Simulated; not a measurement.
Co2O3: geometry relaxation (part 1 of 3)

- system: Co2O3 (slab, 10 atoms in the cell)
- method: DFT PBEsol, scalar-relativistic, plane waves, PAW, spin-polarised

The structure derives from an entry of the Crystallography Open Database. The input holds or restrains some coordinates. Forces given for the steps count only the free coordinates. It belongs to a series of runs on one base structure; here: O put at a bridge Co-Co site. Figures and captions count atoms from 1; the log counts them from 0 in places.

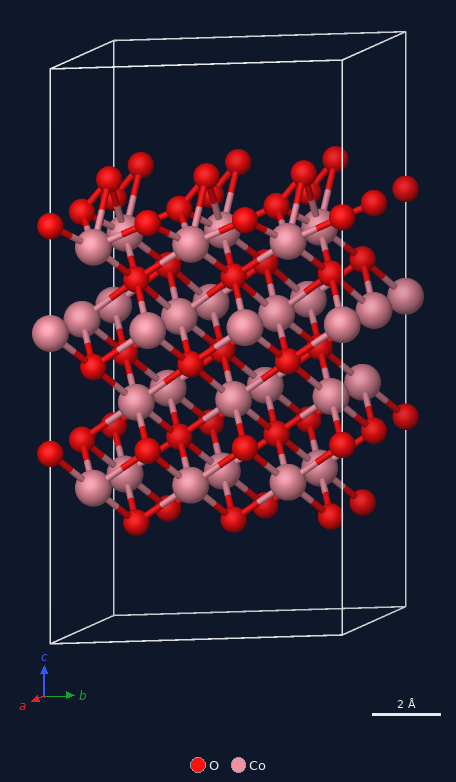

The input geometry (ball-and-stick view of the 2 × 3 repeat of the cell, with the vacuum cut short, seen slightly off an axis). An atom can appear more than once, as a periodic image.

**The input**
```yaml
crystal:
  lattice:
    - [2.9464519542, 0.0, 0.0]
    - [-1.4732259771, 2.5517022434, 0.0]
    - [0.0, 0.0, 28.6230717859]
  atoms:
    - { symbol: O, position: [0.3333333333, 0.6666666667, 0.2969632352], spin: 0.12 }
    - { symbol: Co, position: [0.6666666667, 0.3333333333, 0.3389882137], spin: 0.14 }
    - { symbol: O, position: [0.0, 0.0, 0.381013192], spin: 0.13 }
    - { symbol: Co, position: [0.3333333333, 0.6666666667, 0.4230381704], spin: 2.58 }
    - { symbol: O, position: [0.6666666667, 0.3333333333, 0.4659583722], spin: 0.33 }
    - { symbol: Co, position: [0.0, 0.0, 0.5072459027], spin: 2.56 }
    - { symbol: O, position: [0.3333333333, 0.6666666667, 0.5520093019], spin: 0.11 }
    - { symbol: Co, position: [0.6666666667, 0.3333333333, 0.5917125902], spin: 0.22 }
    - { symbol: O, position: [0.0, 0.0, 0.6199596672] }
    - { symbol: O, position: [0.1666666667, 0.3333333333, 0.6555952554], spin: 2.0 }
basis:
  ecutwfc: 420
kpoints:
  mp_grid: { grid: [12, 12, 1] }
hamiltonian:
  xc: pbesol
scf:
  occupations: { method: gaussian, width: 0.1 }
output:
  forces: true
  eigenvalues: true
  populations: true
  write_density: true
  write_potential: true
  elf: true
  volumetric_format: npy
magnetization:
  spin_polarized: true
relax:
  adjacent_minimum: "off"
  f_tol: 0.03
  max_steps: 70
  constraints: [{ sites: [0, 1, 2, 3] }]
efield:
  axis: 3
  dipole_correction: true
  ramp_width: 0.04
```

Hardware: 2 threads of Arm Neoverse V1, 24 GiB of memory available, shared host.

Run as:
```bash
dft run input.yaml --threads 2 --pin off --max-ram 5120MiB --backend cpu --events-out ev --progress --plain --runs-dir out
```

**The program's output**
```
Engine: dft, aarch64-unknown-linux-gnu
Pseudopotentials: kind: paw
Pseudopotential: O, paw, valence charge 6, recommended cutoff 420 eV (normal), O.paw
Pseudopotential: Co, paw, valence charge 17, recommended cutoff 420 eV (normal), Co.paw
Functional definition: PBEsol
  exchange = pbesol_x
  correlation = pbesol_c
Crystal: 10 atoms, lattice volume = 215.202 Å³
Basis set: ecut = 420 eV, 4127 PW (Γ), exchange–correlation on 40×40×384 points (8 copies of the dense FFT grid, shifted against one another)
Bands: 68, of which v1, the nominal top of the filled ones, is band 52 counted from 1 (51 counted from 0)
Symmetry: 2 space group operations
k-points: 43 of 144 (time reversal used)
Non-local potential: O, projectors of the file, l = 0: 2, l = 1: 2, l = 2: 1
Non-local potential: Co, projectors of the file, l = 0: 3, l = 1: 2, l = 2: 3, l = 3: 1
PAW form: soft (Blöchl's): semilocal exchange-correlation on the pseudo side does not see the compensation charge
PAW frozen core: O, regenerated for the run's functional, and the local potential with it (the file was generated under x = pbe(κ = 0.804, μ = 0.2195149727645171), c = pbe(β = 0.06672455060314922))
PAW frozen core: Co, regenerated for the run's functional, and the local potential with it (the file was generated under x = pbe(κ = 0.804, μ = 0.2195149727645171), c = pbe(β = 0.06672455060314922))
PAW one-centre angular grid: O, 110 points (default); XC on 64 Gauss nodes
PAW one-centre angular grid: Co, 590 points (default); XC on 64 Gauss nodes
Initial density: superposition of atomic densities (neutral atoms: chi_scale 0, normalization atom)
Starting moments: Σ|m| = 8.19 μB on 9 of 10 sites
Initial wavefunctions: pseudopotential atomic-orbital guess
Functional: x = pbesol(κ = 0.804, μ = 0.12345679012345678), c = pbesol(β = 0.046)
SCF iter   1: F=—  HF=-23711.531847 eV  |F-HF|=—  |Δ(HF+E_count)|=         —  Δρ=4.41e-2 (↑4.41e-2 ↓3.89e-2)  dr2=8.52e0  dr2_m=1.40e0  M=6.380 μB ∫|m|=6.649 μB  β_m=1.00  ethr=3.10e-3  p=-0.000 e·Å  D=-5.07e-6 V/Å  ΔV_dip=0.00 eV  dr2_dipole=2.26e0  V_vac-E_F(+/−)=5.59/5.59 eV  ⟨swp⟩=8.0  Hψ=26503  notcnv=0  defer=224
Mixer restart at iter 1: flushing history
efield: sawtooth ramp at fractional position 0.9563 (placed from the atoms, in the widest stretch of the axis that holds none; the zero of the levels goes with the place), width 0.0400; the density the first Hamiltonian is built on has a dipole p = -0.000 e·Å; the dipole correction subtracts the counter field D = -5.07e-6 V/Å, which shifts the + side's vacuum level by +0.00 eV against the − side's; the planar-averaged density in the ramp window peaks in size at 1.1e-5 e/Å³
preconditioner: auto → LDOS  [metal: Δε(μ)=0.006 eV  Ē_g=11.136 eV  σ=0.100 eV  W_gap=0.03  n_scr=22 (ndim 8)  ℏωp=21.5 eV  f_vac=0.567  D(μ)=12.69/eV (n_scr^D=142)]
spin=Collinear: LDOS preconditioning applied to the charge; magnetization (m = ρ↑ − ρ↓) channel mixes plain (no charge-response kernel on spin).
SCF iter   2: F=—  HF=-23718.040285 eV  |F-HF|=—  |Δ(HF+E_count)|=    6.51e0  Δρ=2.61e-2 (↑2.61e-2 ↓2.59e-2)  dr2=3.85e0  dr2_m=1.18e-1  M=6.038 μB ∫|m|=6.418 μB  β_m=0.41  ethr=3.10e-3  p=0.009 e·Å  D=7.18e-3 V/Å  ΔV_dip=-0.21 eV  dr2_dipole=2.43e-1  V_vac-E_F(+/−)=5.63/5.83 eV  ⟨swp⟩=2.2  Hψ=10008  notcnv=0  defer=626
density mixer auto → msr1: a metal under ldos (density of states about μ 3.30 of a free-electron gas's, 22 screened modes)
SCF iter   3: F=—  HF=-23723.041067 eV  |F-HF|=—  |Δ(HF+E_count)|=    5.00e0  Δρ=1.35e-2 (↑1.35e-2 ↓1.34e-2)  dr2=1.19e0  dr2_m=7.69e-2  M=6.000 μB ∫|m|=6.431 μB  β_m=0.68  ethr=3.10e-3  p=0.022 e·Å  D=1.82e-2 V/Å  ΔV_dip=-0.52 eV  dr2_dipole=7.07e-3  V_vac-E_F(+/−)=6.06/6.58 eV  ⟨swp⟩=2.2  Hψ=8150  notcnv=0  defer=626
SCF iter   4: F=—  HF=-23724.478227 eV  |F-HF|=—  |Δ(HF+E_count)|=    1.44e0  Δρ=5.01e-3 (↑5.01e-3 ↓3.68e-3)  dr2=1.62e-1  dr2_m=1.89e-2  M=6.000 μB ∫|m|=6.473 μB  β_m=0.67  ethr=1.14e-3  p=0.044 e·Å  D=3.68e-2 V/Å  ΔV_dip=-1.05 eV  dr2_dipole=6.94e-2  V_vac-E_F(+/−)=6.92/7.98 eV  ⟨swp⟩=2.2  Hψ=9770  notcnv=0  defer=722
SCF iter   5: F=—  HF=-23724.506844 eV  |F-HF|=—  |Δ(HF+E_count)|=         —  Δρ=5.50e-3 (↑4.37e-3 ↓5.50e-3)  dr2=4.52e-2  dr2_m=4.66e-2  M=5.998 μB ∫|m|=6.620 μB  β_m=0.67  ethr=1.56e-4  p=0.032 e·Å  D=2.71e-2 V/Å  ΔV_dip=-0.77 eV  dr2_dipole=1.79e-2  V_vac-E_F(+/−)=7.11/7.89 eV  ⟨swp⟩=2.1  Hψ=8608  notcnv=0  defer=722
SCF iter   6: F=—  HF=-23724.507479 eV  |F-HF|=—  |Δ(HF+E_count)|=   6.35e-4  Δρ=2.75e-3 (↑2.75e-3 ↓2.30e-3)  dr2=6.36e-3  dr2_m=1.22e-2  M=5.997 μB ∫|m|=6.649 μB  β_m=0.83  ethr=4.34e-5  p=0.029 e·Å  D=2.47e-2 V/Å  ΔV_dip=-0.71 eV  dr2_dipole=2.66e-3  V_vac-E_F(+/−)=7.19/7.90 eV  ⟨swp⟩=1.8  Hψ=6937  notcnv=0  defer=722
SCF iter   7: F=—  HF=-23724.507830 eV  |F-HF|=—  |Δ(HF+E_count)|=   3.51e-4  Δρ=1.55e-3 (↑5.43e-4 ↓1.55e-3)  dr2=2.19e-3  dr2_m=1.86e-3  M=5.996 μB ∫|m|=6.703 μB  β_m=0.87  ethr=6.11e-6  p=0.027 e·Å  D=2.28e-2 V/Å  ΔV_dip=-0.65 eV  dr2_dipole=6.17e-6  V_vac-E_F(+/−)=7.24/7.89 eV  ⟨swp⟩=2.5  Hψ=10088  notcnv=0  defer=722
SCF iter   8: F=—  HF=-23724.507481 eV  |F-HF|=—  |Δ(HF+E_count)|=   3.49e-4  Δρ=5.26e-4 (↑2.34e-4 ↓5.26e-4)  dr2=8.88e-4  dr2_m=5.68e-5  M=5.996 μB ∫|m|=6.710 μB  β_m=0.79  ethr=2.10e-6  p=0.027 e·Å  D=2.30e-2 V/Å  ΔV_dip=-0.66 eV  dr2_dipole=1.20e-4  V_vac-E_F(+/−)=7.21/7.87 eV  ⟨swp⟩=2.8  Hψ=11210  notcnv=0  defer=722
SCF iter   9: F=—  HF=-23724.507381 eV  |F-HF|=—  |Δ(HF+E_count)|=   1.00e-4  Δρ=1.66e-4 (↑8.36e-5 ↓1.66e-4)  dr2=3.98e-5  dr2_m=2.19e-5  M=5.997 μB ∫|m|=6.718 μB  β_m=0.80  ethr=8.54e-7  p=0.028 e·Å  D=2.34e-2 V/Å  ΔV_dip=-0.67 eV  dr2_dipole=1.00e-6  V_vac-E_F(+/−)=7.21/7.88 eV  ⟨swp⟩=2.4  Hψ=10358  notcnv=0  defer=722
SCF iter  10: F=—  HF=-23724.507383 eV  |F-HF|=—  |Δ(HF+E_count)|=   1.89e-6  Δρ=4.52e-5 (↑3.98e-5 ↓4.52e-5)  dr2=7.38e-6  dr2_m=1.97e-6  M=5.997 μB ∫|m|=6.719 μB  β_m=0.82  ethr=3.83e-8  p=0.028 e·Å  D=2.33e-2 V/Å  ΔV_dip=-0.67 eV  dr2_dipole=1.81e-6  V_vac-E_F(+/−)=7.21/7.88 eV  ⟨swp⟩=3.1  Hψ=11226  notcnv=0  defer=722
SCF iter  11: F=-23724.507368 eV  HF=-23724.507384 eV  |F-HF|=1.63e-5  |Δ(HF+E_count)|=   7.93e-7  Δρ=5.45e-5 (↑2.27e-5 ↓5.45e-5)  dr2=1.49e-5  dr2_m=8.72e-7  M=5.997 μB ∫|m|=6.720 μB  ethr=7.09e-9  p=0.028 e·Å  D=2.35e-2 V/Å  ΔV_dip=-0.67 eV  dr2_dipole=2.44e-6  V_vac-E_F(+/−)=7.21/7.88 eV  ⟨swp⟩=24.1  Hψ=65737  notcnv=0
SCF 1 converged in 11 iterations: F = -23724.507368 eV  dr2 = 1.49e-5
  greatest PAW one-centre occupation: 1.004 electrons in one spin orbital (limit 2), on the Co atom at site 5 (counted from 0), in its partial waves of l = 1
relax step   1: F+E_penalty+E_count = -23724.50736760 eV  Δ(F+E_penalty+E_count) = +0.000e0 eV  max|allowed force component| = 3.024e0 eV/Å  Δτ_max = 0.0000 Å  (11 SCF iters, dr2 threshold 2.25e-5 eV, accepted)
Initial density: handed on by an earlier stage of this run
Starting moments: Σ|m| = 8.19 μB on 9 of 10 sites; this step starts from the density that it was given
Initial wavefunctions: those handed on with the density
iter 1 solved again at ethr=2.48e-4 eV; its pass at ethr=3.10e-3 eV (dr2=2.57e-1 eV) is discarded
SCF iter   1: F=—  HF=-23724.751109 eV  |F-HF|=—  |Δ(HF+E_count)|=         —  Δρ=1.69e-2 (↑1.69e-2 ↓1.44e-2)  dr2=2.71e-1  dr2_m=3.27e-1  M=6.000 μB ∫|m|=6.563 μB  β_m=1.00  ethr=2.48e-4  p=0.028 e·Å  D=2.35e-2 V/Å  ΔV_dip=-0.67 eV  dr2_dipole=7.46e-2  V_vac-E_F(+/−)=7.28/7.96 eV  ⟨swp⟩=2.0  Hψ=21348  notcnv=0  defer=720
efield: sawtooth ramp at fractional position 0.9563 (handed on by an earlier solve), width 0.0400; the density the first Hamiltonian is built on has a dipole p = 0.028 e·Å; the dipole correction subtracts the counter field D = 2.35e-2 V/Å, which shifts the + side's vacuum level by -0.67 eV against the − side's; the planar-averaged density in the ramp window peaks in size at 2.3e-5 e/Å³
preconditioner: auto → LDOS  [metal: Δε(μ)=0.003 eV  Ē_g=11.220 eV  σ=0.100 eV  W_gap=0.02  n_scr=22 (ndim 8)  ℏωp=21.5 eV  f_vac=0.568  D(μ)=8.89/eV (n_scr^D=90)]
spin=Collinear: LDOS preconditioning applied to the charge; magnetization (m = ρ↑ − ρ↓) channel mixes plain (no charge-response kernel on spin).
SCF iter   2: F=—  HF=-23724.978513 eV  |F-HF|=—  |Δ(HF+E_count)|=   2.27e-1  Δρ=7.01e-3 (↑6.85e-3 ↓7.01e-3)  dr2=1.61e-1  dr2_m=1.81e-2  M=5.999 μB ∫|m|=6.437 μB  β_m=0.35  ethr=2.48e-4  p=0.021 e·Å  D=1.78e-2 V/Å  ΔV_dip=-0.51 eV  dr2_dipole=4.72e-2  V_vac-E_F(+/−)=7.42/7.93 eV  ⟨swp⟩=2.0  Hψ=9402  notcnv=0  defer=731
density mixer auto → msr1: a metal under ldos (density of states about μ 3.04 of a free-electron gas's, 22 screened modes)
SCF iter   3: F=—  HF=-23724.972973 eV  |F-HF|=—  |Δ(HF+E_count)|=   5.54e-3  Δρ=4.29e-3 (↑3.68e-3 ↓4.29e-3)  dr2=3.97e-2  dr2_m=9.30e-3  M=5.998 μB ∫|m|=6.393 μB  β_m=0.66  ethr=1.55e-4  p=0.014 e·Å  D=1.21e-2 V/Å  ΔV_dip=-0.35 eV  dr2_dipole=9.58e-3  V_vac-E_F(+/−)=7.55/7.89 eV  ⟨swp⟩=1.5  Hψ=5976  notcnv=0  defer=736
SCF iter   4: F=—  HF=-23724.978507 eV  |F-HF|=—  |Δ(HF+E_count)|=   5.53e-3  Δρ=6.65e-4 (↑6.20e-4 ↓6.65e-4)  dr2=9.73e-4  dr2_m=3.64e-4  M=5.999 μB ∫|m|=6.394 μB  β_m=0.82  ethr=3.82e-5  p=0.012 e·Å  D=1.03e-2 V/Å  ΔV_dip=-0.30 eV  dr2_dipole=2.30e-4  V_vac-E_F(+/−)=7.59/7.88 eV  ⟨swp⟩=2.0  Hψ=8481  notcnv=0  defer=737
SCF iter   5: F=—  HF=-23724.978795 eV  |F-HF|=—  |Δ(HF+E_count)|=   2.88e-4  Δρ=2.35e-4 (↑1.73e-4 ↓2.35e-4)  dr2=1.77e-4  dr2_m=5.56e-5  M=5.999 μB ∫|m|=6.390 μB  β_m=0.91  ethr=9.35e-7  p=0.011 e·Å  D=9.37e-3 V/Å  ΔV_dip=-0.27 eV  dr2_dipole=6.88e-5  V_vac-E_F(+/−)=7.60/7.87 eV  ⟨swp⟩=2.2  Hψ=10175  notcnv=0  defer=738
SCF iter   6: F=—  HF=-23724.978812 eV  |F-HF|=—  |Δ(HF+E_count)|=   1.72e-5  Δρ=1.28e-4 (↑1.08e-4 ↓1.28e-4)  dr2=9.04e-5  dr2_m=1.08e-5  M=5.999 μB ∫|m|=6.388 μB  β_m=0.88  ethr=1.70e-7  p=0.012 e·Å  D=9.82e-3 V/Å  ΔV_dip=-0.28 eV  dr2_dipole=1.49e-7  V_vac-E_F(+/−)=7.60/7.88 eV  ⟨swp⟩=2.6  Hψ=10025  notcnv=0  defer=738
SCF iter   7: F=—  HF=-23724.978807 eV  |F-HF|=—  |Δ(HF+E_count)|=   5.15e-6  Δρ=6.15e-5 (↑5.59e-5 ↓6.15e-5)  dr2=1.28e-5  dr2_m=3.96e-6  M=5.999 μB ∫|m|=6.386 μB  β_m=0.89  ethr=8.70e-8  p=0.012 e·Å  D=9.69e-3 V/Å  ΔV_dip=-0.28 eV  dr2_dipole=3.96e-6  V_vac-E_F(+/−)=7.60/7.88 eV  ⟨swp⟩=2.4  Hψ=9855  notcnv=0  defer=734
SCF iter   8: F=-23724.978787 eV  HF=-23724.978807 eV  |F-HF|=2.02e-5  |Δ(HF+E_count)|=   8.11e-8  Δρ=6.80e-5 (↑4.48e-5 ↓6.80e-5)  dr2=2.18e-5  dr2_m=1.04e-6  M=5.999 μB ∫|m|=6.386 μB  ethr=1.23e-8  p=0.012 e·Å  D=9.87e-3 V/Å  ΔV_dip=-0.28 eV  dr2_dipole=2.56e-8  V_vac-E_F(+/−)=7.60/7.88 eV  ⟨swp⟩=23.4  Hψ=65322  notcnv=0
the starting moments were not kept: 1 of 9 ended reversed and 8 kept their direction, counting a site from 0.1 μB. The largest reversed, site 7 (counted from 0, in the order of the report's site_moments_mub), started with +0.22 μB and closes at -1.2e-1 μB in its sphere.
SCF 2 converged in 8 iterations: F = -23724.978787 eV  dr2 = 2.18e-5
relax step   2: F+E_penalty+E_count = -23724.97878668 eV  Δ(F+E_penalty+E_count) = -4.714e-1 eV  max|allowed force component| = 2.460e0 eV/Å  Δτ_max = 0.1941 Å  (8 SCF iters, dr2 threshold 1.00e-4 eV, accepted)
[... from here on the SCF iterations and repeated set-up lines of each step are left out, up to the last step ...]
SCF 3 converged in 9 iterations: F = -23725.306315 eV  dr2 = 2.59e-5
relax step   3: F+E_penalty+E_count = -23725.30631495 eV  Δ(F+E_penalty+E_count) = -3.275e-1 eV  max|allowed force component| = 1.508e0 eV/Å  Δτ_max = 0.2000 Å  (9 SCF iters, dr2 threshold 1.00e-4 eV, accepted)
SCF 4 converged in 8 iterations: F = -23725.498511 eV  dr2 = 1.92e-6
relax step   4: F+E_penalty+E_count = -23725.49851129 eV  Δ(F+E_penalty+E_count) = -1.922e-1 eV  max|allowed force component| = 1.156e0 eV/Å  Δτ_max = 0.1977 Å  (8 SCF iters, dr2 threshold 1.00e-4 eV, accepted)
SCF 5 converged in 9 iterations: F = -23725.570722 eV  dr2 = 2.73e-5
relax step   5: F+E_penalty+E_count = -23725.57072231 eV  Δ(F+E_penalty+E_count) = -7.221e-2 eV  max|allowed force component| = 2.858e-1 eV/Å  Δτ_max = 0.1601 Å  (9 SCF iters, dr2 threshold 1.00e-4 eV, accepted)
SCF 6 converged in 11 iterations: F = -23725.571669 eV  dr2 = 3.87e-6
relax step   6: F+E_penalty+E_count = -23725.57166890 eV  Δ(F+E_penalty+E_count) = -9.466e-4 eV  max|allowed force component| = 3.136e-1 eV/Å  Δτ_max = 0.1023 Å  (11 SCF iters, dr2 threshold 5.11e-6 eV, accepted)
SCF 7 converged in 10 iterations: F = -23725.580269 eV  dr2 = 2.37e-7
relax step   7: F+E_penalty+E_count = -23725.58026901 eV  Δ(F+E_penalty+E_count) = -8.600e-3 eV  max|allowed force component| = 4.829e-2 eV/Å  Δτ_max = 0.0630 Å  (10 SCF iters, dr2 threshold 6.15e-6 eV, accepted)
SCF 8 converged in 12 iterations: F = -23725.581072 eV  dr2 = 3.05e-9
relax step   8: F+E_penalty+E_count = -23725.58107167 eV  Δ(F+E_penalty+E_count) = -8.027e-4 eV  max|allowed force component| = 8.511e-3 eV/Å  Δτ_max = 0.0341 Å  (12 SCF iters, accepted)
```

Run time: the PBEsol relaxation behind this (10 atoms in its input) took 18 min on 2 threads of Arm Neoverse V1. The machine was shared, so the time is rough. The program was a development build.
